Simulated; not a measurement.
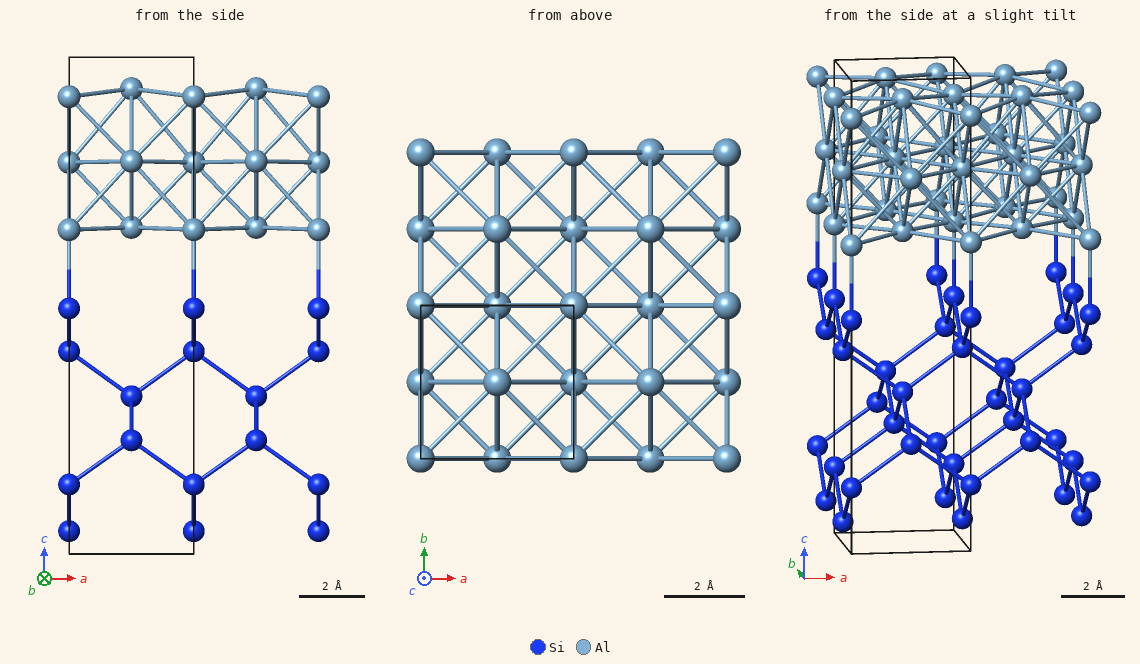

A ball-and-stick picture of a periodic stack of two materials, seen from the side, from above and from the side at a slight tilt; the box is the simulation cell in a reduced setting, and 2×2 cells are drawn in the plane (a layer on the cell's face shows at both ends).

**Which crystals and which planes make up the interface?**

Si (1 0 0) (Fd-3m, 6 atoms) and Al (1 0 0) (Fm-3m, 6 atoms).

**Give the in-plane cell and the period of the stack.**

The in-plane vectors are 3.85 and 3.85 Å long, those of Si, to which Al is strained; the stack repeats after 15.3 Å.

The atoms and the stacking vector were relaxed with DFT r2SCAN, scalar-relativistic, plane waves, PAW, the in-plane cell held. The two parents, named as they started, are listed structures, not always the stable forms, and thin layers can change their stacking on relaxation.

Time and hardware: the r2SCAN cell relaxation behind this (12 atoms in its input) took 2.2 min of wall time on 8 threads of Arm Neoverse N1, with a peak memory of 1.4 GiB. The host was shared with other jobs. The program was a development build.
